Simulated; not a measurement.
# Two ways to exchange couplings in K₂MnF₄

K₂MnF₄ in the tetragonal space group I4/mmm, a = 4.155 Å and c = 13.205 Å. Both sets of couplings belong to the same antiferromagnetic state, computed with PBEsol+U (a plane-wave cutoff of 420 eV and 10 × 10 × 5 k-points for the magnetic cell of 14 atoms), with U = 4 eV on Mn d. One comes from small turns of the moments, whose directions were held while everything else could respond; the other from the magnetic force theorem: the moments turn rigidly by small angles and nothing else responds. Energies follow E = −Σ J(ij) e(i)·e(j) with each pair counted twice, so J > 0 favours parallel moments.

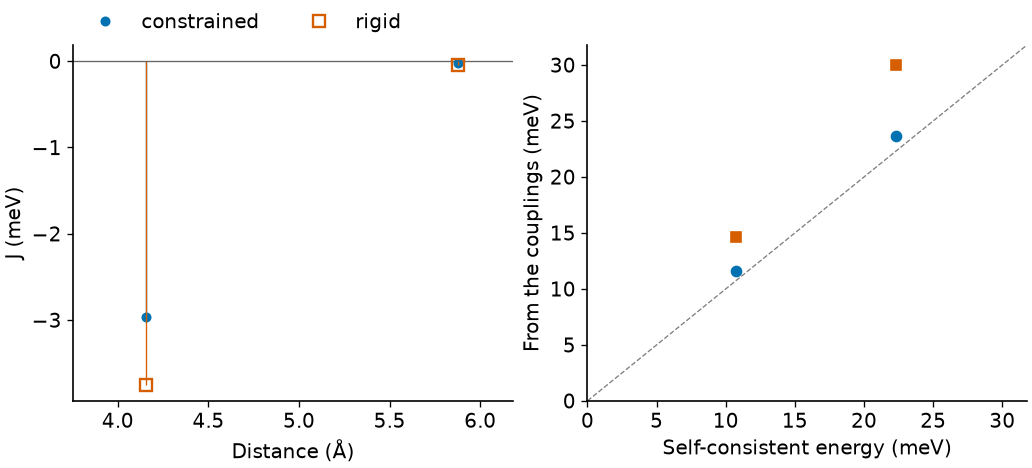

At 4.15 Å, where coupling is strongest, J is −2.96 meV with constrained and −3.75 meV with rigid moments. The second plot sets the energies of two other collinear orders, as the couplings predict them, against self-consistent runs (all per magnetic atom and from this state). The constrained set is off by 1.38 meV at most, the rigid one by 7.69 meV, and the constrained set is closer for every order. Rigid moments are the cheaper approximation; they can miss the size of a coupling and at times its sign. In experiment too, the crystal is an antiferromagnet. The cell is a computed one from the Materials Project, not a measured one.

What the underlying runs cost (PBEsol+U, spin-polarised, K2MnF4, cutoff 420 eV), all on 8 threads of Arm Neoverse V2, shared host:

| run | atoms | k-mesh | runs | wall time |
| --- | --- | --- | --- | --- |
| SCF | 7 | 10×10×10 | 1 | 14 s |
| SCF | 14 | 10×5×10 | 1 | 31 s |
| SCF, exchange couplings and bands, from a saved state | 14 | 10×10×5 | 2 | 2.2 to 32 min each |

Each time is that of one step. Some steps read the files of earlier runs, which need not all be listed here.
